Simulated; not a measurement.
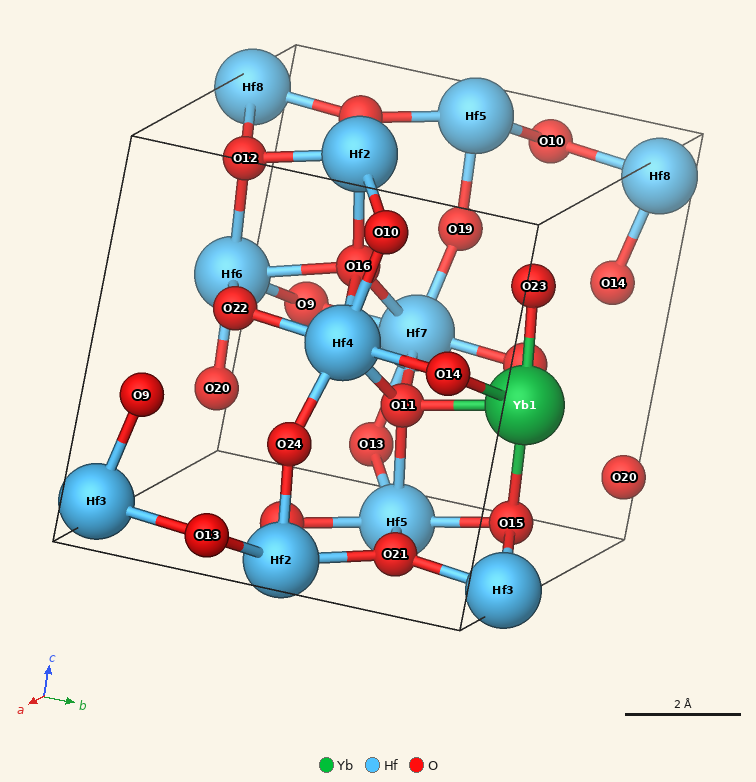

The structure as given in the input (ball-and-stick view of the cell of the calculation, seen slightly off an axis; atoms are numbered from 1 in the order of the input). An atom can appear more than once, as a periodic image.

**YbHf7O16 (charge −2): single-point calculation (part 1 of 2)**

System: YbHf7O16 (defect cell, 24 atoms in the cell, total charge −2).
Method: DFT PBE+U, scalar-relativistic, plane waves, PAW, Ueff = 6 eV on Yb f, spin-polarised.

The structure derives from a Materials Project entry. It belongs to a series of runs on one base structure; here: search for the state of the open shells. Figures and captions count atoms from 1; the log counts them from 0 in places.

Input
```yaml
crystal:
  lattice:
    - [4.2677985334, 0.0, 5.2715318497]
    - [-5.1609175396, 5.2121208449, 0.0053571393]
    - [-5.1609175396, -5.2121208449, 0.0053571393]
  atoms:
    - { symbol: Yb, position: [0.7087928697, 0.9488378881, 0.4794568032], spin: 1.0 }
    - { symbol: Hf, position: [0.7096479944, 0.445574234, 0.9876432618] }
    - { symbol: Hf, position: [0.7981136098, 0.0144267467, 0.0570720528] }
    - { symbol: Hf, position: [0.789038302, 0.5192530764, 0.5566920555] }
    - { symbol: Hf, position: [0.2919335286, 0.5567965766, 0.0129082603] }
    - { symbol: Hf, position: [0.2962449744, 0.0573924023, 0.5136458982] }
    - { symbol: Hf, position: [0.2086653959, 0.4881787974, 0.4442833645] }
    - { symbol: Hf, position: [0.2053778842, 0.9879438555, 0.9395470802] }
    - { symbol: O, position: [0.9920182603, 0.1398910573, 0.3909834193] }
    - { symbol: O, position: [0.9790918114, 0.6368215866, 0.8973287725] }
    - { symbol: O, position: [0.5089987027, 0.5920869378, 0.3553718262] }
    - { symbol: O, position: [0.5291090116, 0.1144728009, 0.8642694225] }
    - { symbol: O, position: [0.0166251597, 0.3655519949, 0.0994242642] }
    - { symbol: O, position: [0.0248620131, 0.8631931584, 0.6087308844] }
    - { symbol: O, position: [0.47775309, 0.8903859778, 0.1248493959] }
    - { symbol: O, position: [0.4847566432, 0.4150206919, 0.6541405394] }
    - { symbol: O, position: [0.3302543239, 0.800292246, 0.4616226446] }
    - { symbol: O, position: [0.3402103849, 0.3033365074, 0.9637388994] }
    - { symbol: O, position: [0.1533772496, 0.5244870328, 0.6966260364] }
    - { symbol: O, position: [0.1667346759, 0.0273015283, 0.1972261091] }
    - { symbol: O, position: [0.6655606489, 0.6967065418, 0.0463922517] }
    - { symbol: O, position: [0.6538401367, 0.2031546043, 0.54206996] }
    - { symbol: O, position: [0.8421727521, 0.9613701068, 0.8055908305] }
    - { symbol: O, position: [0.8322647343, 0.4548493847, 0.3023886764] }
  host:
    lattice:
      - [5.1609175396, 0.0, -0.0053571393]
      - [0.0, 5.2121208449, 0.0]
      - [-0.8931190063, 0.0, 5.2768889889]
    atoms:
      - { symbol: Hf, position: [0.2757348285, 0.4570612825, 0.7083732276] }
      - { symbol: Hf, position: [0.7242651715, 0.9570612825, 0.7916267724] }
      - { symbol: Hf, position: [0.7242651715, 0.5429387175, 0.2916267724] }
      - { symbol: Hf, position: [0.2757348285, 0.0429387175, 0.2083732276] }
      - { symbol: O, position: [0.4491836627, 0.7427864434, 0.9766481039] }
      - { symbol: O, position: [0.5508163373, 0.2427864434, 0.5233518961] }
      - { symbol: O, position: [0.5508163373, 0.2572135566, 0.0233518961] }
      - { symbol: O, position: [0.4491836627, 0.7572135566, 0.4766481039] }
      - { symbol: O, position: [0.0671197856, 0.3286477909, 0.3484185087] }
      - { symbol: O, position: [0.9328802144, 0.8286477909, 0.1515814913] }
      - { symbol: O, position: [0.9328802144, 0.6713522091, 0.6515814913] }
      - { symbol: O, position: [0.0671197856, 0.1713522091, 0.8484185087] }
total_charge: -2
basis:
  ecutwfc: 420
  xc_grid: 2
kpoints:
  mp_grid: { grid: [1, 1, 1], shift: [0.0, 0.0, 0.0] }
hamiltonian:
  xc: pbe
  hubbard: { sites: [{ species: Yb, l: f, u_eff: 6.0 }] }
scf:
  occupations: { method: gaussian, width: 0.02 }
output:
  forces: true
  stress: false
  eigenvalues: true
  populations: true
  hubbard: { sites: [{ species: Yb, l: f }] }
magnetization:
  spin_polarized: true
```

Machine: 8 threads of Arm Neoverse V1, 24 GiB of memory available, shared host.

Launched with:
```bash
dft run input.yaml --threads 8 --pin off --max-ram 16384MiB --backend cpu --events-out ev --progress --plain --runs-dir out
```

What the program printed
```
Warning: where an SCF of this run starts from atoms to list the orders of its open shells, Yb (site 0, from 0) starts with 0.44 μB on its 4f shell and 0.44 μB on its 5d shell, in the place of the 1.00 μB that the deck gives it: its open shells can hold no more by Hund's first rule. To start from spheres of the given moment, type scf.initial_density.shell_occupations: []
Yb: projections on atomic orbitals take those of the free atom [Kr 4d10] 4f14 5s2 5p6 5d0 6s2, of charge +0.00 (hamiltonian.pseudopotentials.projection_atoms); the dataset's partial waves leave at most 1.5e-4 of an orbital's norm unspanned inside its sphere
Hf: projections on atomic orbitals take those of the free atom [Kr 4d10] 4f14 5s2 5p6 5d2 6s2, of charge +0.00 (hamiltonian.pseudopotentials.projection_atoms); the dataset's partial waves leave at most 4.9e-5 of an orbital's norm unspanned inside its sphere
O: projections on atomic orbitals take those of the free atom [He] 2s2 2p4, of charge +0.00 (hamiltonian.pseudopotentials.projection_atoms); the dataset's partial waves leave at most 1.9e-8 of an orbital's norm unspanned inside its sphere
Engine: dft, aarch64-unknown-linux-gnu
Pseudopotentials: kind: paw
Pseudopotential: Yb, paw, valence charge 24, recommended cutoff 420 eV (normal), Yb.paw
Pseudopotential: Hf, paw, valence charge 26, recommended cutoff 420 eV (normal), Hf.paw
Pseudopotential: O, paw, valence charge 6, recommended cutoff 420 eV (normal), O.paw
Functional definition: PBE
  parameter kappa = 0.804
  parameter beta = 0.06672455060314922
  exchange = pbe_x(kappa = kappa, mu = beta*pi^2/3)
  correlation = pbe_c(beta = beta)
Crystal: 24 atoms, lattice volume = 283.840 Å³
Basis set: ecut = 420 eV, 5549 PW (Γ), exchange–correlation on 96×100×100 points (8 copies of the dense FFT grid, shifted against one another)
Bands: 183, of which v1, the nominal top of the filled ones, is band 152 counted from 1 (151 counted from 0)
Symmetry: 1 space group operations
Space group: P1 (ITA 1), of the structure as read, at distance tolerance 6.6e-5 Å
Magnetic group: BNS 1.1 (UNI 1), of the structure as read, at distance tolerance 6.6e-5 Å
k-points: 1
Non-local potential: Yb, projectors of the file, l = 0: 3, l = 1: 2, l = 2: 2, l = 3: 3
Non-local potential: Hf, projectors of the file, l = 0: 3, l = 1: 2, l = 2: 2, l = 3: 3
Non-local potential: O, projectors of the file, l = 0: 2, l = 1: 2, l = 2: 1
PAW form: soft (Blöchl's): semilocal exchange-correlation on the pseudo side does not see the compensation charge
PAW one-centre angular grid: Yb, 590 points (default); XC on 64 Gauss nodes
PAW one-centre angular grid: Hf, 590 points (default); XC on 64 Gauss nodes
PAW one-centre angular grid: O, 110 points (default); XC on 64 Gauss nodes
Initial density: superposition of atomic densities (chi_scale 0.1, normalization cell, long waves kept (reshape's long-wave potential 0.34 eV rms))
Starting moments: Σ|m| = 1 μB on 1 of 24 sites
Initial wavefunctions: pseudopotential atomic-orbital guess
Functional: x = pbe(κ = 0.804, μ = 0.2195149727645171), c = pbe(β = 0.06672455060314922)
SCF iter   1: F=—  HF=-130044.042589 eV  |F-HF|=—  |Δ(HF+E_count)|=         —  Δρ=4.32e-1 (↑4.32e-1 ↓4.07e-1)  dr2=2.52e3  dr2_m=4.55e-1  M=0.000 μB ∫|m|=0.388 μB  β_m=0.30  ethr=3.10e-3  ⟨swp⟩=5.5  Hψ=1321  notcnv=0  defer=25
Mixer restart at iter 1: flushing history
preconditioner: auto → Resta (q_TF=auto, 2.760 Å⁻¹)  ε∞=5.0  [insulator: Δε(μ)=0.146 eV  Ē_g=18.599 eV  σ=0.020 eV  W_gap=1.00  n_scr=104 (ndim 8)  ℏωp=37.4 eV  f_vac=0.009  D(μ)=0.00/eV (n_scr^D=0)  ε∞_Penn≈5.0]
spin=Collinear: Resta preconditioning applied to the charge; magnetization (m = ρ↑ − ρ↓) channel mixes plain (no charge-response kernel on spin).
SCF iter   2: F=—  HF=-132917.145997 eV  |F-HF|=—  |Δ(HF+E_count)|=    2.87e3  Δρ=1.76e-1 (↑1.76e-1 ↓1.65e-1)  dr2=5.13e2  dr2_m=2.52e-1  M=1.587 μB ∫|m|=1.675 μB  β_m=0.25  ethr=3.10e-3  ⟨swp⟩=9.0  Hψ=2475  notcnv=0  defer=53
SCF iter   3: F=—  HF=-132889.134521 eV  |F-HF|=—  |Δ(HF+E_count)|=    2.80e1  Δρ=1.01e-1 (↑1.01e-1 ↓3.86e-2)  dr2=3.42e1  dr2_m=3.57e0  M=2.309 μB ∫|m|=2.369 μB  β_m=0.59  ethr=3.10e-3  ⟨swp⟩=18.0  Hψ=2684  notcnv=0  defer=48
SCF iter   4: F=—  HF=-132902.177877 eV  |F-HF|=—  |Δ(HF+E_count)|=    1.30e1  Δρ=5.44e-2 (↑5.44e-2 ↓2.15e-2)  dr2=1.29e1  dr2_m=1.93e0  M=3.767 μB ∫|m|=3.790 μB  β_m=0.63  ethr=3.10e-3  ⟨swp⟩=5.0  Hψ=1239  notcnv=0  defer=45
SCF iter   5: F=—  HF=-132909.818787 eV  |F-HF|=—  |Δ(HF+E_count)|=    7.64e0  Δρ=3.58e-2 (↑3.58e-2 ↓2.12e-2)  dr2=9.06e0  dr2_m=1.85e-1  M=3.545 μB ∫|m|=3.596 μB  β_m=0.70  ethr=3.10e-3  ⟨swp⟩=5.5  Hψ=731  notcnv=0  defer=47
SCF iter   6: F=—  HF=-132912.376748 eV  |F-HF|=—  |Δ(HF+E_count)|=    2.56e0  Δρ=2.89e-2 (↑2.89e-2 ↓2.05e-2)  dr2=4.67e0  dr2_m=6.31e-2  M=3.448 μB ∫|m|=3.530 μB  β_m=0.69  ethr=2.98e-3  ⟨swp⟩=4.5  Hψ=418  notcnv=0  defer=49
SCF iter   7: F=—  HF=-132916.059160 eV  |F-HF|=—  |Δ(HF+E_count)|=    3.68e0  Δρ=2.23e-2 (↑2.00e-2 ↓2.23e-2)  dr2=3.60e0  dr2_m=2.98e-2  M=3.177 μB ∫|m|=3.288 μB  β_m=0.85  ethr=1.54e-3  ⟨swp⟩=3.5  Hψ=703  notcnv=0  defer=49
SCF iter   8: F=—  HF=-132921.880760 eV  |F-HF|=—  |Δ(HF+E_count)|=    5.82e0  Δρ=3.01e-2 (↑1.38e-2 ↓3.01e-2)  dr2=5.98e0  dr2_m=1.94e-1  M=2.044 μB ∫|m|=2.243 μB  β_m=0.54  ethr=1.18e-3  ⟨swp⟩=7.5  Hψ=913  notcnv=0  defer=50
SCF iter   9: F=—  HF=-132926.406105 eV  |F-HF|=—  |Δ(HF+E_count)|=    4.53e0  Δρ=1.58e-2 (↑1.58e-2 ↓1.58e-2)  dr2=3.84e0  dr2_m=1.28e-2  M=2.000 μB ∫|m|=2.160 μB  β_m=0.17  ethr=1.18e-3  ⟨swp⟩=4.5  Hψ=747  notcnv=0  defer=51
SCF iter  10: F=—  HF=-132929.854400 eV  |F-HF|=—  |Δ(HF+E_count)|=    3.45e0  Δρ=9.81e-3 (↑9.81e-3 ↓3.97e-3)  dr2=7.97e-1  dr2_m=4.94e-2  M=1.956 μB ∫|m|=2.125 μB  β_m=0.68  ethr=1.18e-3  ⟨swp⟩=6.0  Hψ=1089  notcnv=0  defer=52
SCF iter  11: F=—  HF=-132930.184368 eV  |F-HF|=—  |Δ(HF+E_count)|=   3.30e-1  Δρ=1.07e-2 (↑1.07e-2 ↓6.83e-3)  dr2=1.40e0  dr2_m=6.47e-2  M=0.962 μB ∫|m|=1.251 μB  β_m=0.84  ethr=2.62e-4  ⟨swp⟩=8.0  Hψ=1042  notcnv=0  defer=51
SCF iter  12: F=—  HF=-132930.103049 eV  |F-HF|=—  |Δ(HF+E_count)|=   8.13e-2  Δρ=1.31e-2 (↑3.30e-3 ↓1.31e-2)  dr2=8.00e-1  dr2_m=1.07e-1  M=1.398 μB ∫|m|=1.590 μB  β_m=0.92  ethr=2.62e-4  ⟨swp⟩=5.5  Hψ=871  notcnv=0  defer=49
SCF iter  13: F=—  HF=-132930.298559 eV  |F-HF|=—  |Δ(HF+E_count)|=   1.96e-1  Δρ=9.60e-3 (↑7.31e-3 ↓9.60e-3)  dr2=3.05e-1  dr2_m=1.18e-1  M=0.888 μB ∫|m|=1.392 μB  β_m=0.77  ethr=2.62e-4  ⟨swp⟩=9.5  Hψ=920  notcnv=0  defer=51
SCF iter  14: F=—  HF=-132930.787493 eV  |F-HF|=—  |Δ(HF+E_count)|=   4.89e-1  Δρ=5.23e-3 (↑4.37e-3 ↓5.23e-3)  dr2=1.97e-1  dr2_m=3.35e-2  M=0.746 μB ∫|m|=1.084 μB  β_m=0.89  ethr=1.00e-4  ⟨swp⟩=8.5  Hψ=911  notcnv=0  defer=51
SCF iter  15: F=—  HF=-132932.445861 eV  |F-HF|=—  |Δ(HF+E_count)|=         —  Δρ=1.79e-2 (↑8.46e-3 ↓1.79e-2)  dr2=8.17e-1  dr2_m=3.92e-1  M=0.000 μB ∫|m|=0.171 μB  β_m=1.00  ethr=6.48e-5  ⟨swp⟩=6.0  Hψ=1029  notcnv=0  defer=53
Mixer restart at iter 15: flushing history
SCF iter  16: F=—  HF=-132932.130146 eV  |F-HF|=—  |Δ(HF+E_count)|=   3.16e-1  Δρ=8.84e-3 (↑8.01e-3 ↓8.84e-3)  dr2=5.23e-1  dr2_m=1.55e-3  M=0.000 μB ∫|m|=0.063 μB  β_m=0.89  ethr=1.64e-5  ⟨swp⟩=13.5  Hψ=1540  notcnv=0  defer=50
SCF iter  17: F=—  HF=-132934.222720 eV  |F-HF|=—  |Δ(HF+E_count)|=    2.09e0  Δρ=1.99e-2 (↑1.93e-2 ↓1.99e-2)  dr2=3.48e0  dr2_m=4.55e-4  M=0.000 μB ∫|m|=0.022 μB  β_m=0.55  ethr=1.64e-5  ⟨swp⟩=9.5  Hψ=1341  notcnv=0  defer=50  recentre
SCF iter  18: F=—  HF=-132931.621121 eV  |F-HF|=—  |Δ(HF+E_count)|=    2.60e0  Δρ=1.40e-3 (↑1.22e-3 ↓1.40e-3)  dr2=4.06e-2  dr2_m=2.12e-4  M=0.000 μB ∫|m|=0.022 μB  β_m=0.70  ethr=1.64e-5  ⟨swp⟩=8.5  Hψ=1127  notcnv=0  defer=49
SCF iter  19: F=—  HF=-132931.622149 eV  |F-HF|=—  |Δ(HF+E_count)|=   1.03e-3  Δρ=7.67e-4 (↑7.67e-4 ↓7.19e-4)  dr2=1.10e-2  dr2_m=1.80e-5  M=0.000 μB ∫|m|=0.010 μB  β_m=0.69  ethr=1.33e-5  ⟨swp⟩=4.5  Hψ=739  notcnv=0  defer=48
SCF iter  20: F=—  HF=-132931.617463 eV  |F-HF|=—  |Δ(HF+E_count)|=   4.69e-3  Δρ=1.14e-3 (↑7.34e-4 ↓1.14e-3)  dr2=7.36e-3  dr2_m=1.29e-4  M=0.000 μB ∫|m|=0.004 μB  β_m=0.81  ethr=3.62e-6  ⟨swp⟩=5.5  Hψ=784  notcnv=0  defer=48
SCF iter  21: F=—  HF=-132931.619879 eV  |F-HF|=—  |Δ(HF+E_count)|=   2.42e-3  Δρ=3.54e-4 (↑2.57e-4 ↓3.54e-4)  dr2=8.51e-4  dr2_m=9.46e-6  M=0.000 μB ∫|m|=0.002 μB  β_m=0.91  ethr=2.42e-6  ⟨swp⟩=4.0  Hψ=694  notcnv=0  defer=48
SCF iter  22: F=—  HF=-132931.620436 eV  |F-HF|=—  |Δ(HF+E_count)|=   5.57e-4  Δρ=2.86e-4 (↑1.63e-4 ↓2.86e-4)  dr2=4.27e-4  dr2_m=1.73e-5  M=0.000 μB ∫|m|=0.001 μB  β_m=0.78  ethr=2.80e-7  ⟨swp⟩=4.5  Hψ=1042  notcnv=0  defer=48
SCF iter  23: F=—  HF=-132931.620457 eV  |F-HF|=—  |Δ(HF+E_count)|=   2.16e-5  Δρ=9.68e-5 (↑3.78e-5 ↓9.68e-5)  dr2=3.76e-5  dr2_m=3.30e-6  M=0.000 μB ∫|m|=0.001 μB  β_m=0.89  ethr=1.40e-7  ⟨swp⟩=3.0  Hψ=672  notcnv=0  defer=48
SCF iter  24: F=—  HF=-132931.620477 eV  |F-HF|=—  |Δ(HF+E_count)|=   1.96e-5  Δρ=3.19e-5 (↑1.70e-5 ↓3.19e-5)  dr2=5.35e-6  dr2_m=2.38e-7  M=0.000 μB ∫|m|=0.000 μB  β_m=0.84  ethr=1.24e-8  ⟨swp⟩=3.5  Hψ=672  notcnv=0  defer=48
SCF iter  25: F=—  HF=-132931.620479 eV  |F-HF|=—  |Δ(HF+E_count)|=   1.54e-6  Δρ=8.63e-6 (↑8.33e-6 ↓8.63e-6)  dr2=7.80e-7  dr2_m=2.96e-9  M=0.000 μB ∫|m|=0.000 μB  β_m=0.70  ethr=1.76e-9  ⟨swp⟩=3.5  Hψ=689  notcnv=0  defer=48
SCF iter  26: F=—  HF=-132931.620478 eV  |F-HF|=—  |Δ(HF+E_count)|=   2.59e-7  Δρ=2.68e-6 (↑2.48e-6 ↓2.68e-6)  dr2=9.85e-8  dr2_m=1.62e-9  M=0.000 μB ∫|m|=0.000 μB  β_m=0.85  ethr=2.57e-10  ⟨swp⟩=2.5  Hψ=671  notcnv=0  defer=48
SCF iter  27: F=-132931.620478 eV  HF=-132931.620478 eV  |F-HF|=6.43e-8  |Δ(HF+E_count)|=   1.01e-7  Δρ=2.24e-6 (↑2.24e-6 ↓2.07e-6)  dr2=4.96e-8  dr2_m=1.53e-10  M=0.000 μB ∫|m|=0.000 μB  ethr=3.24e-11  ⟨swp⟩=14.5  Hψ=2560  notcnv=0
SCF 1 converged in 27 iterations: F = -132931.620478 eV  dr2 = 4.96e-8
  greatest PAW one-centre occupation: 0.999 electrons in one spin orbital (limit 2), on the Hf atom at site 1 (counted from 0), in its partial waves of l = 0
```

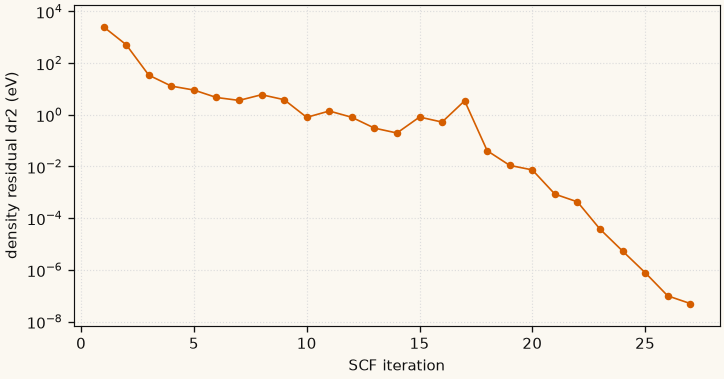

Convergence of the self-consistent field: density residual dr2 against the SCF iteration. The residual falls unevenly and jumps up by a factor of two or more 2 times on the way down.

```
iteration 27: the least curvature of the free energy that was read at this close is 0.746 (0.746 in the run's own bands): not negative
WARN: the starting moments were not kept: the SCF closed with an absolute magnetisation of 1.5e-5 μB, where they sum to 1 μB in size (1 site). That is at most 0.1 of that sum. Measured as dr2_m measures the in/out step, that magnetisation stands 9.6e-12 eV from none, at or under the dr2_threshold of 1.0e-7 eV: it is no larger than a step whose dr2_m would equal this threshold. The system may hold no moment; this SCF shows only that its start led to no more than that. To try another start: raise the starting moments (crystal.atoms[].spin, magnetization.per_species, magnetization.initial_magnetization, or on a non-collinear deck that types none of these the spinor_matrix: blocks that start its atoms; where the total moment is fixed, keep their sum and leave initial_magnetization as it is; typed ones take the place of any that the run laid by itself, positive ones on a crystal's lanthanoids without a Hubbard term where scf.initial_density.shell_occupations: [] is typed) or, if the notice of its spin-set hold's release reads "site moments contracting" or "site moments show no strong build", lengthen the hold (scf.mixing.spin_hold: { on: { confirm: 4 } }). Each may lead to a state that holds a moment. A second SCF, from the converged charge density, with the starting moments and any scf.initial_density.shell_occupations laid on it anew, would have followed, and was not run: the deck does not ask for one (magnetization.retry_lost_moments is false, the default). To let it run, set magnetization.retry_lost_moments: true and run the deck again, where that key's refused combinations let it; where memory then withholds it, that run's warning says so.
SCF converged after 27 iterations
Magnetization: 0.0000 μB (152.0000 up, 152.0000 down)
Absolute magnetization: 0.0000 μB (∫|ρ↑−ρ↓|, with the PAW one-centre terms)
Spin contamination: 0.0000 ħ² per cell (⟨S²⟩ above its minimum at these occupations)
```

Time and hardware: the PBE+U single point behind this (24 atoms in its input) took 9.6 s of wall time on 8 threads of Arm Neoverse V1. The machine was shared, and the program was a development build.
